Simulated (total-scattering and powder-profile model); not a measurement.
# How small crystallites broaden the lines of Li₃VO₄

Li₃VO₄, orthorhombic, space group Pmn2₁ (No. 31); a = 6.326 Å, b = 5.446 Å and c = 4.947 Å. The lines were simulated for Cu Kα₁ and Kα₂ radiation with everything equal but the crystallites: large ones, ones of 50 nm and 12 nm, and ones with a microstrain of 0.4 %. The left panel shows the shape that the simulation gives one line, without its neighbours; the right one shows the widths of all lines. All widths are those of the Kα₁ line alone; the Kα₂ line beside it widens the peak that is measured.

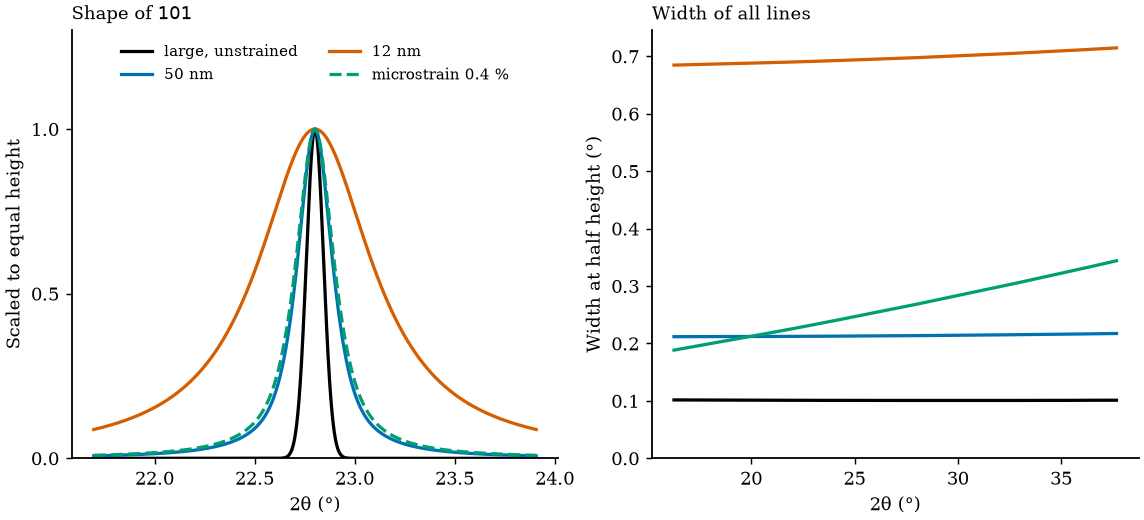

(101) at 22.8° is 0.101° wide for large, unstrained crystallites, which is the instrument's share, and 0.691° for crystallites of 12 nm. Scherrer's formula D = 0.9λ/(β cos θ), with the difference of 0.590° as β, gives 13.7 nm against the 12 nm put in; the two widths don't simply add, since the instrument's part is Gaussian and that of the size Lorentzian. Microstrain, a spread of the lattice constants, broadens lines by 4ε tan θ and so acts most at high angles (0.188° to 0.344° wide over this range at 0.4 %), while the size broadens them by 1/cos θ, nearly evenly at low angles. That difference tells the two apart.
